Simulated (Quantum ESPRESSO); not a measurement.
# How TlBr absorbs and reflects light

Aim: the dielectric function of TlBr, and the optical constants that follow from it.

Program: Quantum ESPRESSO 7.5. Level of theory: DFT, PBE, plane waves with norm-conserving potentials (PseudoDojo), scalar-relativistic, independent-particle optical response without local fields and without the non-local commutator. Results are calculated unless marked as measured.

### 1. The structure

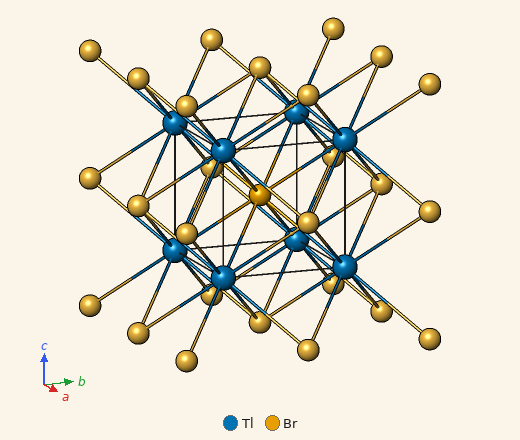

The cell as given, slightly off an axis (thallium blue, bromine orange). Some periodic images of atoms are drawn too.

### 2. Ground state

The self-consistent density comes first; it also tells whether there is a gap, which decides the occupations and the need for a Drude term.

This step: DFT, PBE, plane waves with norm-conserving potentials (PseudoDojo), scalar-relativistic, ground state (Quantum ESPRESSO 7.5).

Input file scf.in:

```
&control
  calculation = 'scf'
  prefix = 'x'
  outdir = './tmp'
  pseudo_dir = './'
  verbosity = 'high'
/
&system
  ibrav = 0
  nat = 2
  ntyp = 2
  ecutwfc = 70
  occupations = 'smearing'
  smearing = 'fd'
  degauss = 0.003675
  nbnd = 14
/
&electrons
  conv_thr = 1e-09
  electron_maxstep = 100
/
ATOMIC_SPECIES
  Tl 1.0 Tl.upf
  Br 1.0 Br.upf
CELL_PARAMETERS angstrom
  3.980000000000 0.000000000000 0.000000000000
  0.000000000000 3.980000000000 0.000000000000
  0.000000000000 0.000000000000 3.980000000000
ATOMIC_POSITIONS crystal
  Tl 0.000000000000 0.000000000000 0.000000000000
  Br 0.500000000000 0.500000000000 0.500000000000
K_POINTS automatic
  6 6 6 0 0 0
```

On the command line:

```sh
> mpirun -n 4 pw.x -nk 4 -in scf.in
```

The log of the run:

```text
for quantum simulation of materials; please cite

     using ibrav=0 with symmetry is DISCOURAGED, use correct ibrav instead

     G-vector sticks info
     --------------------
     sticks:   dense  smooth     PW     G-vecs:    dense   smooth      PW
     Sum        1265    1265    373                33641    33641    5449

     Using Slab Decomposition

     bravais-lattice index     =            0
     lattice parameter (alat)  =       7.5211  a.u.
     unit-cell volume          =     425.4473 (a.u.)^3
     number of atoms/cell      =            2
     number of atomic types    =            2
     number of electrons       =        20.00
     number of Kohn-Sham states=           14
     kinetic-energy cutoff     =      70.0000  Ry
     charge density cutoff     =     280.0000  Ry
     scf convergence threshold =      1.0E-09
     mixing beta               =       0.7000
     number of iterations used =            8  plain     mixing
     Exchange-correlation= PBE
                           (   1   4   3   4   0   0   0)

     celldm(1)=   7.521110  celldm(2)=   0.000000  celldm(3)=   0.000000
     celldm(4)=   0.000000  celldm(5)=   0.000000  celldm(6)=   0.000000

     crystal axes: (cart. coord. in units of alat)
               a(1) = (   1.000000   0.000000   0.000000 )
               a(2) = (   0.000000   1.000000   0.000000 )
               a(3) = (   0.000000   0.000000   1.000000 )

     reciprocal axes: (cart. coord. in units 2 pi/alat)
               b(1) = (  1.000000  0.000000  0.000000 )
               b(2) = (  0.000000  1.000000  0.000000 )
               b(3) = (  0.000000  0.000000  1.000000 )

     ./Tl.upf
     Pseudo is Norm-conserving + core correction, Zval = 13.0
     Generated using ONCVPSP code by D. R. Hamann
     Using radial grid of 2032 points,  6 beta functions with:
                l(1) =   0
                l(2) =   0
                l(3) =   1
                l(4) =   1
                l(5) =   2
                l(6) =   2

     ./Br.upf
     Pseudo is Norm-conserving + core correction, Zval =  7.0
     Generated using ONCVPSP code by D. R. Hamann
     Using radial grid of 1098 points,  6 beta functions with:
                l(1) =   0
                l(2) =   0
                l(3) =   1
                l(4) =   1
                l(5) =   2
                l(6) =   2

     atomic species   valence    mass     pseudopotential
     Tl               13.00     1.00000     Tl( 1.00)
     Br                7.00     1.00000     Br( 1.00)

     48 Sym. Ops., with inversion, found

                                    s                        frac. trans.

     [... symmetry matrices left out ...]
   Cartesian axes

     site n.     atom                  positions (alat units)
         1        Tl     tau(   1) = (   0.0000000   0.0000000   0.0000000  )
         2        Br     tau(   2) = (   0.5000000   0.5000000   0.5000000  )

   Crystallographic axes

     site n.     atom                  positions (cryst. coord.)
         1        Tl     tau(   1) = (  0.0000000  0.0000000  0.0000000  )
         2        Br     tau(   2) = (  0.5000000  0.5000000  0.5000000  )

     number of k points=    20  Fermi-Dirac smearing, width (Ry)=  0.0037
                       cart. coord. in units 2pi/alat
        k(    1) = (   0.0000000   0.0000000   0.0000000), wk =   0.0092593
        k(    2) = (   0.0000000   0.0000000   0.1666667), wk =   0.0555556
        k(    3) = (   0.0000000   0.0000000   0.3333333), wk =   0.0555556
        k(    4) = (   0.0000000   0.0000000  -0.5000000), wk =   0.0277778
        k(    5) = (   0.0000000   0.1666667   0.1666667), wk =   0.1111111
        k(    6) = (   0.0000000   0.1666667   0.3333333), wk =   0.2222222
        k(    7) = (   0.0000000   0.1666667  -0.5000000), wk =   0.1111111
        k(    8) = (   0.0000000   0.3333333   0.3333333), wk =   0.1111111
        k(    9) = (   0.0000000   0.3333333  -0.5000000), wk =   0.1111111
        k(   10) = (   0.0000000  -0.5000000  -0.5000000), wk =   0.0277778
        k(   11) = (   0.1666667   0.1666667   0.1666667), wk =   0.0740741
        k(   12) = (   0.1666667   0.1666667   0.3333333), wk =   0.2222222
        k(   13) = (   0.1666667   0.1666667  -0.5000000), wk =   0.1111111
        k(   14) = (   0.1666667   0.3333333   0.3333333), wk =   0.2222222
        k(   15) = (   0.1666667   0.3333333  -0.5000000), wk =   0.2222222
        k(   16) = (   0.1666667  -0.5000000  -0.5000000), wk =   0.0555556
[...]
cryst. coord.
[...]
k(   13) = (   0.1666667   0.1666667  -0.5000000), wk =   0.1111111
        k(   14) = (   0.1666667   0.3333333   0.3333333), wk =   0.2222222
        k(   15) = (   0.1666667   0.3333333  -0.5000000), wk =   0.2222222
        k(   16) = (   0.1666667  -0.5000000  -0.5000000), wk =   0.0555556
        k(   17) = (   0.3333333   0.3333333   0.3333333), wk =   0.0740741
        k(   18) = (   0.3333333   0.3333333  -0.5000000), wk =   0.1111111
        k(   19) = (   0.3333333  -0.5000000  -0.5000000), wk =   0.0555556
        k(   20) = (  -0.5000000  -0.5000000  -0.5000000), wk =   0.0092593

     Dense  grid:    33641 G-vectors     FFT dimensions: (  45,  45,  45)

     Initial potential from superposition of free atoms

     starting charge      19.9950, renormalised to      20.0000
     Starting wfcs are   13 randomized atomic wfcs +    1 random wfcs

     Self-consistent Calculation

     iteration #  1     ecut=    70.00 Ry     beta= 0.70
     Davidson diagonalization with overlap

            55 MiB given to the printing process from OS
            27 MiB allocation reported by mallinfo(arena+hblkhd)
------------------
     ethr =  1.00E-02,  avg # of iterations =  4.7

     Threshold (ethr) on eigenvalues was too large:
     Diagonalizing with lowered threshold

     Davidson diagonalization with overlap

            60 MiB given to the printing process from OS
            30 MiB allocation reported by mallinfo(arena+hblkhd)
------------------
     ethr =  2.84E-04,  avg # of iterations =  1.9

     total energy              =    -153.18140784 Ry
     estimated scf accuracy    <       0.05611282 Ry

     iteration #  2     ecut=    70.00 Ry     beta= 0.70
     Davidson diagonalization with overlap

            70 MiB given to the printing process from OS
            40 MiB allocation reported by mallinfo(arena+hblkhd)
------------------
     ethr =  2.81E-04,  avg # of iterations =  2.3

     total energy              =    -153.19778909 Ry
     estimated scf accuracy    <       0.02418750 Ry

     iteration #  3     ecut=    70.00 Ry     beta= 0.70
     Davidson diagonalization with overlap

            71 MiB given to the printing process from OS
            41 MiB allocation reported by mallinfo(arena+hblkhd)
------------------
     ethr =  1.21E-04,  avg # of iterations =  2.3

     total energy              =    -153.20305145 Ry
     estimated scf accuracy    <       0.00021883 Ry

     iteration #  4     ecut=    70.00 Ry     beta= 0.70
     Davidson diagonalization with overlap

            72 MiB given to the printing process from OS
            42 MiB allocation reported by mallinfo(arena+hblkhd)
------------------
     ethr =  1.09E-06,  avg # of iterations =  4.0

     total energy              =    -153.20310495 Ry
     estimated scf accuracy    <       0.00001669 Ry

     iteration #  5     ecut=    70.00 Ry     beta= 0.70
     Davidson diagonalization with overlap

            73 MiB given to the printing process from OS
            43 MiB allocation reported by mallinfo(arena+hblkhd)
------------------
     ethr =  8.35E-08,  avg # of iterations =  1.8

     total energy              =    -153.20310441 Ry
     estimated scf accuracy    <       0.00000345 Ry

     iteration #  6     ecut=    70.00 Ry     beta= 0.70
     Davidson diagonalization with overlap

            74 MiB given to the printing process from OS
            45 MiB allocation reported by mallinfo(arena+hblkhd)
------------------
     ethr =  1.73E-08,  avg # of iterations =  2.0

     total energy              =    -153.20310524 Ry
     estimated scf accuracy    <       0.00000180 Ry

     iteration #  7     ecut=    70.00 Ry     beta= 0.70
     Davidson diagonalization with overlap

            75 MiB given to the printing process from OS
            46 MiB allocation reported by mallinfo(arena+hblkhd)
------------------
     ethr =  9.01E-09,  avg # of iterations =  2.0

     total energy              =    -153.20310554 Ry
     estimated scf accuracy    <          9.4E-09 Ry

     iteration #  8     ecut=    70.00 Ry     beta= 0.70
     Davidson diagonalization with overlap

            76 MiB given to the printing process from OS
            47 MiB allocation reported by mallinfo(arena+hblkhd)
------------------
     ethr =  4.72E-11,  avg # of iterations =  2.7

     total energy              =    -153.20310554 Ry
     estimated scf accuracy    <          1.5E-09 Ry

     iteration #  9     ecut=    70.00 Ry     beta= 0.70
     Davidson diagonalization with overlap

            77 MiB given to the printing process from OS
            48 MiB allocation reported by mallinfo(arena+hblkhd)
------------------
     ethr =  7.62E-12,  avg # of iterations =  2.0

     End of self-consistent calculation

          k = 0.0000 0.0000 0.0000 (  4169 PWs)   bands (ev):

    -8.4066  -4.7709  -4.7709  -4.5941  -4.5941  -4.5941   0.6768   4.0290
     4.0290   4.0290  12.3473  12.5534  12.5534  12.5534

     occupation numbers
     1.0000   1.0000   1.0000   1.0000   1.0000   1.0000   1.0000   1.0000
     1.0000   1.0000   0.0000   0.0000   0.0000   0.0000

          k = 0.0000 0.0000 0.1667 (  4188 PWs)   bands (ev):

    -8.3503  -4.7683  -4.7380  -4.6093  -4.6093  -4.5927   0.4483   4.1435
     4.1435   4.1858  10.5344  12.1828  12.1828  12.5221

     occupation numbers
     1.0000   1.0000   1.0000   1.0000   1.0000   1.0000   1.0000   1.0000
     1.0000   1.0000   0.0000   0.0000   0.0000   0.0000

          k = 0.0000 0.0000 0.3333 (  4200 PWs)   bands (ev):

    -8.2324  -4.7632  -4.6744  -4.6394  -4.6394  -4.5900   0.0057   4.3917
     4.3917   4.7364   8.3753  11.4562  11.4562  12.9941

     occupation numbers
     1.0000   1.0000   1.0000   1.0000   1.0000   1.0000   1.0000   1.0000
     1.0000   1.0000   0.0000   0.0000   0.0000   0.0000

          k = 0.0000 0.0000-0.5000 (  4220 PWs)   bands (ev):

    -8.1703  -4.7606  -4.6543  -4.6543  -4.6441  -4.5886  -0.2073   4.5277
     4.5277   5.3264   7.1900  11.1000  11.1000  13.3706

     occupation numbers
     1.0000   1.0000   1.0000   1.0000   1.0000   1.0000   1.0000   1.0000
     1.0000   1.0000   0.0000   0.0000   0.0000   0.0000

     [... further k points left out ...]

     the Fermi energy is     6.2658 ev

!    total energy              =    -153.20310554 Ry
     estimated scf accuracy    <          6.1E-11 Ry
     smearing contrib. (-TS)   =      -0.00000000 Ry
     internal energy E=F+TS    =    -153.20310554 Ry

     The total energy is F=E-TS. E is the sum of the following terms:
     one-electron contribution =     -30.89342264 Ry
     hartree contribution      =      28.06034295 Ry
     xc contribution           =     -48.72502937 Ry
     ewald contribution        =    -101.64499649 Ry

     convergence has been achieved in   9 iterations

     XML data file, charge density, pseudopotentials, collected wavefunctions

                                        0.00s GPU  (     177 calls)

=------------------------------------------------------------------------------=
   JOB DONE.
=------------------------------------------------------------------------------=
```

Wall time 6.3 s (4 MPI ranks of Arm Neoverse V1, shared host); peak memory 0.08 GiB.

This step gave:

```
total energy           : -153.2 Ry
gap on the k-mesh      : 1.864 eV
direct gap on the mesh : 1.864 eV
```

There is a gap, 1.86 eV on this mesh (points off the mesh can give less), so no carriers' term is needed.

(Continued in part 2 of 3.)

[Machine, clock, banner and «Message from routine» lines are left out of the logs.]

[Logs are printed without paths, hosts, clocks, repeated set-up lines and the standing remarks that a program may print on its own settings, such as how far it seeks lower states.]

[Hosts, paths, dates, database ids (printed as entryN), source tags and the programs' standing remarks are cut or masked in the printed files.]
